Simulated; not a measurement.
# From density of states to photoemission: 1H-TaSe₂ monolayer

1H-TaSe₂ monolayer, a = 3.361 Å in the plane. Computed with LDA (a plane-wave cutoff of 420 eV and 12 × 12 × 1 k-points). Each shell's density of states is weighted with its atomic cross section and its angular factor (linearly polarised light, analyser at 30°) and broadened (Gaussian of 0.45 eV, Lorentzian of 0.05 eV growing by 0.03 eV per eV of depth). Atoms further below the surface count less.

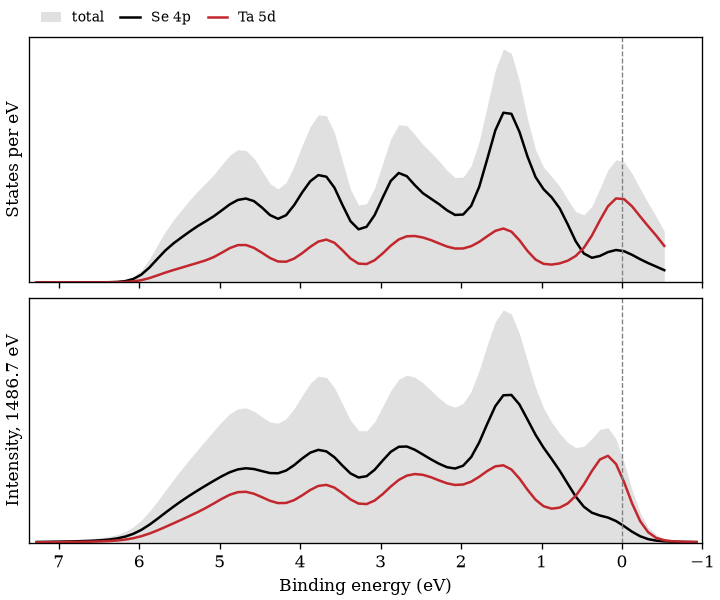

Of the filled states in the plot 29 % are Ta 5d, but they give 41 % of the intensity that these states yield at 1486.7 eV, since their cross section per electron is the larger one. In the plot the spectrum peaks at 0.2 eV (Ta 5d, 76 %), 1.5 eV (Se 4p, 63 %), 2.7 eV (Se 4p, 57 %), 3.8 eV (Se 4p, 56 %) and 4.7 eV (Se 4p, 55 %). Another strong line lies outside the plot: Se 4s at 12.5 eV.

Measured spectra hold satellites and a background too, and their peaks are shifted by self-energy effects. Spin–orbit coupling is left out; with Ta it would split and shift some states. The real material distorts into a charge-density wave below some temperature, which this small cell can't hold.

Cost of the run (SCF, states at listed k-points, fields at the nuclei and DOS, LDA, spin-polarised, TaSe2, 3 atoms, k-mesh 12×12×1, cutoff 420 eV): 33 s of wall time on 2 threads of Arm Neoverse V2, shared host.
